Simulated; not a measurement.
# Charge state 0 of Mg_Sr in SrBr2 (Pnma)

Wanted: the geometry of Mg_Sr at charge 0 in SrBr2 (Pnma), and the states that it brings. We take a cell of 48 host atoms with 1 Sr taken out and 1 Mg put in.

Program: an electronic-structure code. Level of theory: plane-wave PAW DFT, PBEsol; relaxation and single points of a defect supercell. Results are calculated unless marked as measured.

## Step 1: The starting structure

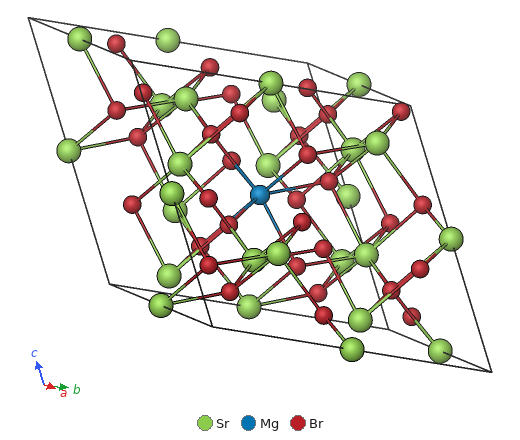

The starting structure, seen slightly off an axis (strontium green, magnesium blue, bromine red). Bonds to atoms that aren't drawn are left out. Some periodic images of atoms are drawn too.

The cell holds 48 atoms: 15 Sr, 1 Mg and 32 Br. Its edges and angles: a = 14.399 Å, b = 14.399 Å, c = 14.399 Å, α = 77.5°, β = 142.0°, γ = 115.3°. It derives from SrBr2 (space group Pnma). Nearest the centre at fractional (0.693, 0.652, 0.709): Mg16 at 0.00 Å, Br36 at 3.04 Å, Br34 at 3.04 Å, Br40 at 3.05 Å, Br20 at 3.12 Å, Br21 at 3.12 Å, Br23 at 3.12 Å, Br44 at 3.13 Å.

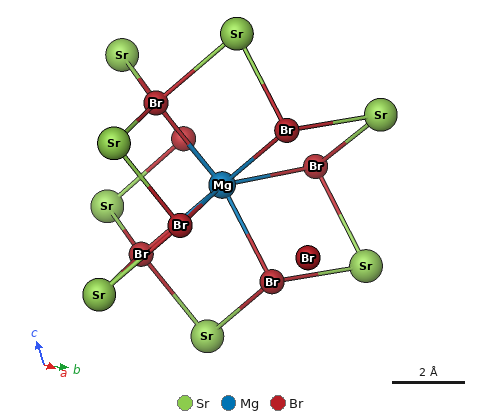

The atoms within 5 Å of the centre. Bonds to atoms that aren't drawn are left out.

The host's dielectric constants go in as inputs: (3.26, 3.26, 3.29) for the electrons alone, (6.43, 6.55, 6.35) with the ions, computed on the host (DFPT, PBEsol).

The cell's shortest repeat is 9.4 Å.

## Step 2: Relaxation, PBEsol

Each atom starts 0.05 Å or so off its site in a random direction: a symmetric start keeps its symmetry, and would miss off-centre moves and Jahn–Teller distortions. Forces are taken at the zone centre alone.

Input file q0.relax/input.yaml:

```yaml
crystal:
  lattice:
    - [-11.22793381, 4.68531592, 7.70129126]
    - [11.22793381, -4.68531592, 7.70129126]
    - [11.22793381, 4.68531592, -7.70129126]
  atoms:
    - { symbol: Sr, position: [0.19314352, 0.48405612, 0.5409126] }
    - { symbol: Sr, position: [0.19314352, 0.98405612, 0.0409126] }
    - { symbol: Sr, position: [0.69314352, 0.48405612, 0.0409126] }
    - { symbol: Sr, position: [0.69314352, 0.98405612, 0.5409126] }
    - { symbol: Sr, position: [0.30685648, 0.01594388, 0.4590874] }
    - { symbol: Sr, position: [0.30685648, 0.51594388, 0.9590874] }
    - { symbol: Sr, position: [0.80685648, 0.01594388, 0.9590874] }
    - { symbol: Sr, position: [0.80685648, 0.51594388, 0.4590874] }
    - { symbol: Sr, position: [0.30685648, 0.34776908, 0.2909126] }
    - { symbol: Sr, position: [0.30685648, 0.84776908, 0.7909126] }
    - { symbol: Sr, position: [0.80685648, 0.34776908, 0.7909126] }
    - { symbol: Sr, position: [0.80685648, 0.84776908, 0.2909126] }
    - { symbol: Sr, position: [0.19314352, 0.15223092, 0.7090874] }
    - { symbol: Sr, position: [0.19314352, 0.65223092, 0.2090874] }
    - { symbol: Sr, position: [0.69314352, 0.15223092, 0.2090874] }
    - { symbol: Sr, position: [0.69314352, 0.65223092, 0.7090874] }
    - { symbol: Br, position: [0.18381486, 0.00404352, 0.57022867] }
    - { symbol: Br, position: [0.18381486, 0.50404352, 0.07022867] }
    - { symbol: Br, position: [0.68381486, 0.00404352, 0.07022867] }
    - { symbol: Br, position: [0.68381486, 0.50404352, 0.57022867] }
    - { symbol: Br, position: [0.31618514, 0.49595648, 0.42977133] }
    - { symbol: Br, position: [0.31618514, 0.99595648, 0.92977133] }
    - { symbol: Br, position: [0.81618514, 0.49595648, 0.92977133] }
    - { symbol: Br, position: [0.81618514, 0.99595648, 0.42977133] }
    - { symbol: Br, position: [0.43496166, 0.37241773, 0.18745608] }
    - { symbol: Br, position: [0.43496166, 0.87241773, 0.68745608] }
    - { symbol: Br, position: [0.93496166, 0.37241773, 0.68745608] }
    - { symbol: Br, position: [0.93496166, 0.87241773, 0.18745608] }
    - { symbol: Br, position: [0.18381486, 0.11358619, 0.17977133] }
    - { symbol: Br, position: [0.18381486, 0.61358619, 0.67977133] }
    - { symbol: Br, position: [0.68381486, 0.11358619, 0.67977133] }
    - { symbol: Br, position: [0.68381486, 0.61358619, 0.17977133] }
    - { symbol: Br, position: [0.06503834, 0.25249442, 0.43745608] }
    - { symbol: Br, position: [0.06503834, 0.75249442, 0.93745608] }
    - { symbol: Br, position: [0.56503834, 0.25249442, 0.93745608] }
    - { symbol: Br, position: [0.56503834, 0.75249442, 0.43745608] }
    - { symbol: Br, position: [0.06503834, 0.12758227, 0.81254392] }
    - { symbol: Br, position: [0.06503834, 0.62758227, 0.31254392] }
    - { symbol: Br, position: [0.56503834, 0.12758227, 0.31254392] }
    - { symbol: Br, position: [0.56503834, 0.62758227, 0.81254392] }
    - { symbol: Br, position: [0.31618514, 0.38641381, 0.82022867] }
    - { symbol: Br, position: [0.31618514, 0.88641381, 0.32022867] }
    - { symbol: Br, position: [0.81618514, 0.38641381, 0.32022867] }
    - { symbol: Br, position: [0.81618514, 0.88641381, 0.82022867] }
    - { symbol: Br, position: [0.43496166, 0.24750558, 0.56254392] }
    - { symbol: Br, position: [0.43496166, 0.74750558, 0.06254392] }
    - { symbol: Br, position: [0.93496166, 0.24750558, 0.06254392] }
    - { symbol: Br, position: [0.93496166, 0.74750558, 0.56254392] }
  supercell: [1, 1, 1]
  defects: [{ substitution: { at: 15, symbol: Mg } }]
basis:
  ecutwfc: 420
  xc_grid: 2
hamiltonian:
  xc: pbesol
kpoints:
  mp_grid: { grid: [1, 1, 1] }
scf:
  occupations: { method: fixed }
  max_iter: 80
output:
  forces: true
  charged_corrections: { epsilon: [3.26, 3.26, 3.29], static_epsilon: [6.43, 6.55, 6.35] }
relax:
  f_tol: 0.02
  max_steps: 80
  random_displacement: { amplitude: 0.05, seed: 93 }
checkpoint:
  write: "../q0.relax.run"
  compress: false
  write_wavefunctions: true
  write_every: 100000
```

The run is started by

```sh
$ dft run input.yaml --threads 4 --pin off --max-ram 6594MiB --backend cpu --events-out ev --progress --plain --runs-dir out
```

Numbers of over 12 decimals in the logs are rounded to 6 here.

Output:

```text
[... repeated set-up lines and file paths are left out, and long positions are rounded to six places ...]
Engine: dft, aarch64-unknown-linux-gnu
Pseudopotentials: kind: paw
Pseudopotential: Sr, paw, valence charge 10, recommended cutoff 420 eV (normal), Sr.paw
Pseudopotential: Mg, paw, valence charge 10, recommended cutoff 420 eV (normal), Mg.paw
Pseudopotential: Br, paw, valence charge 7, recommended cutoff 420 eV (normal), Br.paw
Functional definition: PBEsol
  exchange = pbesol_x
  correlation = pbesol_c
Crystal: 48 atoms, lattice volume = 1620.549 Å³
Basis set: ecut = 420 eV, 31671 PW (Γ), exchange–correlation on 200×200×200 points (8 copies of the dense FFT grid, shifted against one another)
Bands: 240, of which v1, the nominal top of the filled ones, is band 192 counted from 1 (191 counted from 0)
Symmetry: 1 space group operations
k-points: 1
Non-local potential: Sr, projectors of the file, l = 0: 3, l = 1: 2, l = 2: 2
Non-local potential: Mg, projectors of the file, l = 0: 3, l = 1: 2, l = 2: 1
Non-local potential: Br, projectors of the file, l = 0: 2, l = 1: 2, l = 2: 2
PAW form: soft (Blöchl's): semilocal exchange-correlation on the pseudo side does not see the compensation charge
PAW frozen core: Sr, regenerated for the run's functional, and the local potential with it (the file was generated under x = pbe(κ = 0.804, μ = 0.219515), c = pbe(β = 0.066725))
PAW frozen core: Mg, regenerated for the run's functional, and the local potential with it (the file was generated under x = pbe(κ = 0.804, μ = 0.219515), c = pbe(β = 0.066725))
PAW frozen core: Br, regenerated for the run's functional, and the local potential with it (the file was generated under x = pbe(κ = 0.804, μ = 0.219515), c = pbe(β = 0.066725))
PAW one-centre angular grid: Sr, 110 points (default); XC on 64 Gauss nodes
PAW one-centre angular grid: Mg, 110 points (default); XC on 64 Gauss nodes
PAW one-centre angular grid: Br, 110 points (default); XC on 64 Gauss nodes
Initial density: superposition of atomic densities (neutral atoms: chi_scale 0, normalization atom), corrected by the library's trained network
Initial wavefunctions: pseudopotential atomic-orbital guess
Functional: x = pbesol(κ = 0.804, μ = 0.123457), c = pbesol(β = 0.046)
SCF iter   1: F=—  HF=-141961.555666 eV  |F-HF|=—  |Δ(HF+E_count)|=         —  Δρ=1.78e-3  dr2=7.84e-2  ethr=1.77e-3  ⟨swp⟩=6.0  Hψ=1019  notcnv=0  defer=46
preconditioner: auto → Resta (q_TF=auto, 2.146 Å⁻¹)  ε∞=2.7  [insulator: Δε(μ)=3.146 eV  Ē_g=13.316 eV  n_scr=256 (ndim 8)  ℏωp=17.2 eV  f_vac=0.065  ε∞_Penn≈2.7]
SCF iter   2: F=—  HF=-141961.558296 eV  |F-HF|=—  |Δ(HF+E_count)|=   2.63e-3  Δρ=8.90e-4  dr2=1.46e-2  ethr=2.04e-5  ⟨swp⟩=6.0  Hψ=540  notcnv=0  defer=46
SCF iter   3: F=—  HF=-141961.560760 eV  |F-HF|=—  |Δ(HF+E_count)|=   2.46e-3  Δρ=2.19e-4  dr2=6.58e-4  ethr=3.81e-6  ⟨swp⟩=3.0  Hψ=392  notcnv=0  defer=46
SCF iter   4: F=—  HF=-141961.561416 eV  |F-HF|=—  |Δ(HF+E_count)|=   6.56e-4  Δρ=3.98e-5  dr2=4.31e-5  ethr=1.71e-7  ⟨swp⟩=2.0  Hψ=338  notcnv=0  defer=46
iter 5 did not close the SCF: its close was put off for the readings that it lacked (scf_convergence_deferred on its scf_iter line)
SCF iter   5: F=-141961.561509 eV  HF=-141961.561499 eV  |F-HF|=1.02e-5  |Δ(HF+E_count)|=   8.31e-5  Δρ=1.21e-5  dr2=4.14e-6  ethr=1.12e-8  ⟨swp⟩=2.0  Hψ=376  notcnv=0  defer=46
SCF iter   6: F=-141961.561511 eV  HF=-141961.561510 eV  |F-HF|=9.68e-7  |Δ(HF+E_count)|=   1.14e-5  Δρ=4.07e-6  dr2=7.16e-7  ethr=1.08e-9  ⟨swp⟩=3.0  Hψ=825  notcnv=0
SCF 1 converged in 6 iterations: F = -141961.561511 eV  dr2 = 7.16e-7
  greatest PAW one-centre occupation: 1.000 electrons in one spin orbital (limit 2), on the Mg atom at site 15 (counted from 0), in its partial waves of l = 0
relax step   1: F+E_penalty+E_count = -141961.56151136 eV  Δ(F+E_penalty+E_count) = +0.000e0 eV  max|allowed force component| = 6.542e-1 eV/Å  Δτ_max = 0.0000 Å  (6 SCF iters, dr2 threshold 1.00e-5 eV, accepted)
[... the SCF cycles and remarks between the steps are left out from here to the last step ...]
relax step   2: F+E_penalty+E_count = -141962.15100699 eV  Δ(F+E_penalty+E_count) = -5.895e-1 eV  max|allowed force component| = 2.967e-1 eV/Å  Δτ_max = 0.1913 Å  (5 SCF iters, dr2 threshold 2.68e-5 eV, accepted)
relax step   3: F+E_penalty+E_count = -141962.27546154 eV  Δ(F+E_penalty+E_count) = -1.245e-1 eV  max|allowed force component| = 2.246e-1 eV/Å  Δτ_max = 0.1947 Å  (5 SCF iters, dr2 threshold 5.50e-6 eV, accepted)
relax step   4: F+E_penalty+E_count = -141962.31627657 eV  Δ(F+E_penalty+E_count) = -4.082e-2 eV  max|allowed force component| = 1.346e-1 eV/Å  Δτ_max = 0.0827 Å  (4 SCF iters, dr2 threshold 1.04e-5 eV, accepted)
relax step   5: F+E_penalty+E_count = -141962.35681907 eV  Δ(F+E_penalty+E_count) = -4.054e-2 eV  max|allowed force component| = 8.527e-2 eV/Å  Δτ_max = 0.1998 Å  (6 SCF iters, dr2 threshold 6.50e-6 eV, accepted)
relax step   6: F+E_penalty+E_count = -141962.37180388 eV  Δ(F+E_penalty+E_count) = -1.498e-2 eV  max|allowed force component| = 7.223e-2 eV/Å  Δτ_max = 0.1408 Å  (5 SCF iters, dr2 threshold 2.61e-6 eV, accepted)
relax step   7: F+E_penalty+E_count = -141962.37757040 eV  Δ(F+E_penalty+E_count) = -5.767e-3 eV  max|allowed force component| = 4.735e-2 eV/Å  Δτ_max = 0.0404 Å  (5 SCF iters, dr2 threshold 2.09e-6 eV, accepted)
relax step   8: F+E_penalty+E_count = -141962.37765259 eV  Δ(F+E_penalty+E_count) = -8.220e-5 eV  max|allowed force component| = 3.690e-2 eV/Å  Δτ_max = 0.0235 Å  (5 SCF iters, dr2 threshold 9.63e-7 eV, accepted)
relax step   9: F+E_penalty+E_count = -141962.37881555 eV  Δ(F+E_penalty+E_count) = -1.163e-3 eV  max|allowed force component| = 1.341e-2 eV/Å  Δτ_max = 0.0079 Å  (5 SCF iters, dr2 threshold 5.85e-7 eV, accepted)
iter 1 solved again at ethr=1.82e-11 eV; its pass at ethr=3.10e-3 eV (dr2=7.00e-8 eV) is discarded
SCF iter   1: F=—  HF=-141962.378819 eV  |F-HF|=—  |Δ(HF+E_count)|=         —  Δρ=1.55e-6  dr2=7.00e-8  ethr=1.82e-11  ⟨swp⟩=1.0  Hψ=583  notcnv=0  defer=46
SCF iter   2: F=-141962.378816 eV  HF=-141962.378816 eV  |F-HF|=4.78e-8  |Δ(HF+E_count)|=   3.80e-6  Δρ=9.47e-7  dr2=2.86e-8  ethr=1.82e-11  ⟨swp⟩=4.0  Hψ=629  notcnv=0
SCF 10 converged in 2 iterations: F = -141962.378816 eV  dr2 = 2.86e-8
relax step  10: F+E_penalty+E_count = -141962.37881557 eV  Δ(F+E_penalty+E_count) = -1.467e-8 eV  max|allowed force component| = 1.340e-2 eV/Å  Δτ_max = 0.0000 Å  (2 SCF iters, accepted)
NSCF: frozen V_eff on 1 k-points
the band table was solved once a step of the walk had ended and its energy, with any forces and stress, was formed, with the checks that follow a solve (1317 applications of the Hamiltonian). They found nothing against the state; [...]
SCF converged after 2 iterations
Free energy (F): -141962.378816 eV
Harris-Foulkes:  -141962.378816 eV  (|F-HF|=4.78e-8)
Internal energy: -141962.378816 eV  (E = F + TS)
E sigma→0 (E₀):  -141962.378816 eV
Fermi energy:    2.799617 eV
--- Per-component energies (eV) ---
  E_band       = -2785.293119
  E_kinetic    = 8038.535115
  E_local      = -20870.340829  (includes V_loc(G=0)·N_el)
  E_nonlocal   = 5405.234713
  E_hartree    = 5737.293180
  E_xc         = -10992.628657
  E_vxc        = -5807.783942  (∫ρ·V_xc dr)
  E_paw        = -110439.298607  (= ΣΔE_a)
  E_vpaw       = -1025.524151  (= ΣTr[D̂ρ^β])
  E_aug_tail   = -0.000026  (compensation charges beyond the density's cutoff)
  E_ewald      = -18846.200429
  E_core_change = 5.026724  (= ΣΔE_core)
  E_smearing   = -0.000000  (= −TS)
  E_closure    = 0.000000  (closes the sum)
  Σ components = -141962.378816   (vs F -141962.378816, Δ=0.00e0)
--- Forces (eV/Å), atoms counted from 1 ---
  atom   1  Sr    -0.00284789    -0.00038608    -0.00349149
  atom   2  Sr     0.00361674     0.00450412     0.00221203
  [... 1 atom left out ...]
  atom   4  Sr     0.00167155    -0.00385071     0.00232888
  [... 9 atoms left out ...]
  atom  14  Sr     0.00086745    -0.00000490    -0.00700209
  [... 1 atom left out ...]
  atom  16  Mg    -0.00190696     0.00056704    -0.01121000
  [... 3 atoms left out ...]
  atom  20  Br    -0.00041811     0.00066077     0.00483127
  atom  21  Br    -0.00261890    -0.00275175     0.00366193
  [... 1 atom left out ...]
  atom  23  Br    -0.00317788     0.00350273     0.00245948
  [... 10 atoms left out ...]
  atom  34  Br    -0.00080382     0.00061672     0.00550028
  [... 1 atom left out ...]
  atom  36  Br    -0.00129332    -0.00198809     0.00545551
  [... 3 atoms left out ...]
  atom  40  Br     0.00365880     0.00002844     0.00164742
  [... 3 atoms left out ...]
  atom  44  Br    -0.00324842    -0.00116086    -0.00222644
  [... 4 atoms left out ...]
  max |Σ_I F_I| component: 1.02e-4 eV/Å
--- Band table (eV) ---
  k-point 0: bands = ["-71.7172", "-38.6746", "-38.6484", "-38.6439", [... 232 left out ...] "9.3025", "9.3062", "9.4016", "9.4060"]
--- Relaxed structure (10 steps of the walk, 10 accepted, 0 SCFs on fresh bases) ---
  F+E_penalty+E_count = -141962.37881557 eV   max|allowed force component| = 1.340e-2 eV/Å
  atoms:
    - { symbol: Sr, position: [0.200476, 0.486780, 0.541391] }
    - { symbol: Sr, position: [0.183047, 0.982105, 0.035264] }
    [... 1 atom left out ...]
    - { symbol: Sr, position: [0.697192, 0.982109, 0.549463] }
    [... 9 atoms left out ...]
    - { symbol: Sr, position: [0.192578, 0.649263, 0.207015] }
    [... 1 atom left out ...]
    - { symbol: Mg, position: [0.678912, 0.626613, 0.698098] }
    [... 3 atoms left out ...]
    - { symbol: Br, position: [0.684603, 0.508591, 0.574270] }
    - { symbol: Br, position: [0.324415, 0.492669, 0.435077] }
    [... 1 atom left out ...]
    - { symbol: Br, position: [0.807834, 0.492729, 0.918438] }
    [... 10 atoms left out ...]
    - { symbol: Br, position: [0.009391, 0.741144, 0.910062] }
    [... 1 atom left out ...]
    - { symbol: Br, position: [0.581477, 0.741144, 0.482241] }
    [... 3 atoms left out ...]
    - { symbol: Br, position: [0.582951, 0.630858, 0.798082] }
    [... 3 atoms left out ...]
    - { symbol: Br, position: [0.821349, 0.899783, 0.828961] }
    [... 4 atoms left out ...]
```

Run time: 55 s. Hardware: 4 threads of Arm Neoverse V2, shared host; peak memory 1.7 GiB.

Relaxation path:

```
step  energy less that of the first step (eV)  largest force component (eV/Å)
   1                                   0.0000                          0.6542
   2                                  -0.5895                          0.2967
   3                                  -0.7140                          0.2246
   4                                  -0.7548                          0.1346
   5                                  -0.7953                          0.0853
   6                                  -0.8103                          0.0722
   7                                  -0.8161                          0.0473
   8                                  -0.8161                          0.0369
   9                                  -0.8173                          0.0134
  10                                  -0.8173                          0.0134
```

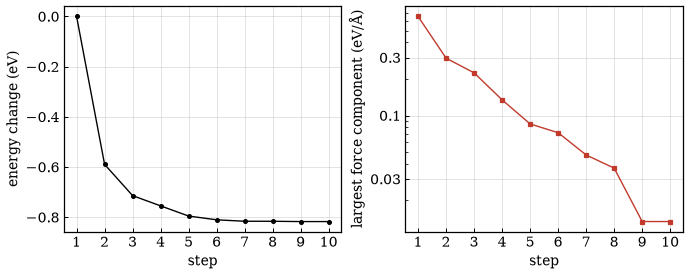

Energy and largest force along the relaxation.

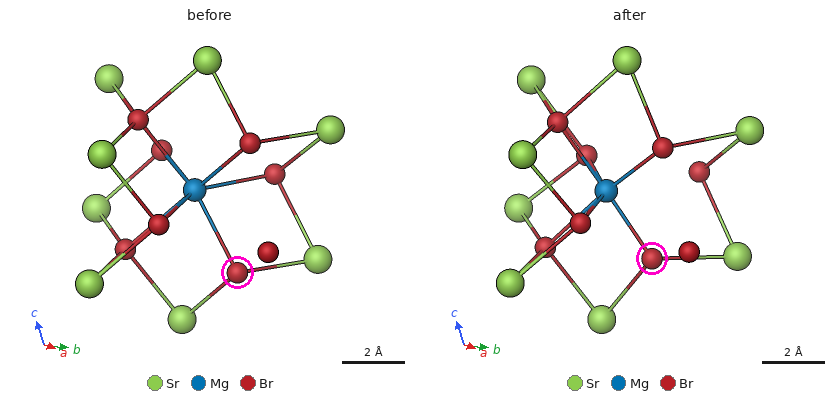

Before and after: the atoms that start within 5 Å of the centre. Br36, which moves most, is ringed if it is among them. Bonds to atoms that aren't drawn are left out.

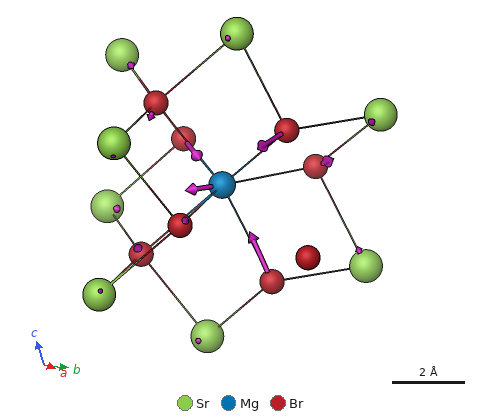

Displacements in the relaxation from the typed sites near the centre, exaggerated, the mean shift taken out; the longest in the cell stands for 0.50 Å. Bonds to atoms that aren't drawn are left out.

The atoms that moved most (Å, from the sites as typed, ahead of the random displacement, the mean shift of all atoms taken out):

```
atom      dx      dy      dz  length
Br36   0.187   0.339  -0.310   0.496
Br34   0.186  -0.337  -0.310   0.494
Br40  -0.330  -0.001   0.270   0.427
Mg16  -0.255   0.000  -0.227   0.341
Br44   0.187   0.001   0.071   0.200
Br23  -0.073  -0.079  -0.007   0.108
Br21  -0.073   0.077  -0.007   0.107
Br41  -0.015   0.000   0.099   0.100
```

The largest force component ends at 0.0134 eV/Å, within the tolerance of 0.02 eV/Å. The energy fell by 0.82 eV, counted from the randomly displaced start.

Neighbours of Mg16 at the end:

```
atom  distance (Å)
Br40         2.689
Br36         2.690
Br34         2.691
Br20         2.781
Br23         2.892
Br21         2.894
Br44         3.665
 Sr9         4.629
Sr11         4.630
```

(Continued in part 2 of 2.)

[Logs are printed without paths, hosts, clocks, repeated set-up lines and the standing remarks that a program may print on its own settings, such as how far it seeks lower states.]

[Hosts, paths, dates, database ids (printed as entryN), source tags and the programs' standing remarks are cut or masked in the printed files.]

[A defect's name tells the site on which it was built; relaxed atoms can leave that site.]

[For some hosts the program warned that the k-mesh of the response run may be too coarse for force constants and the static dielectric constant; such warnings are not shown here.]
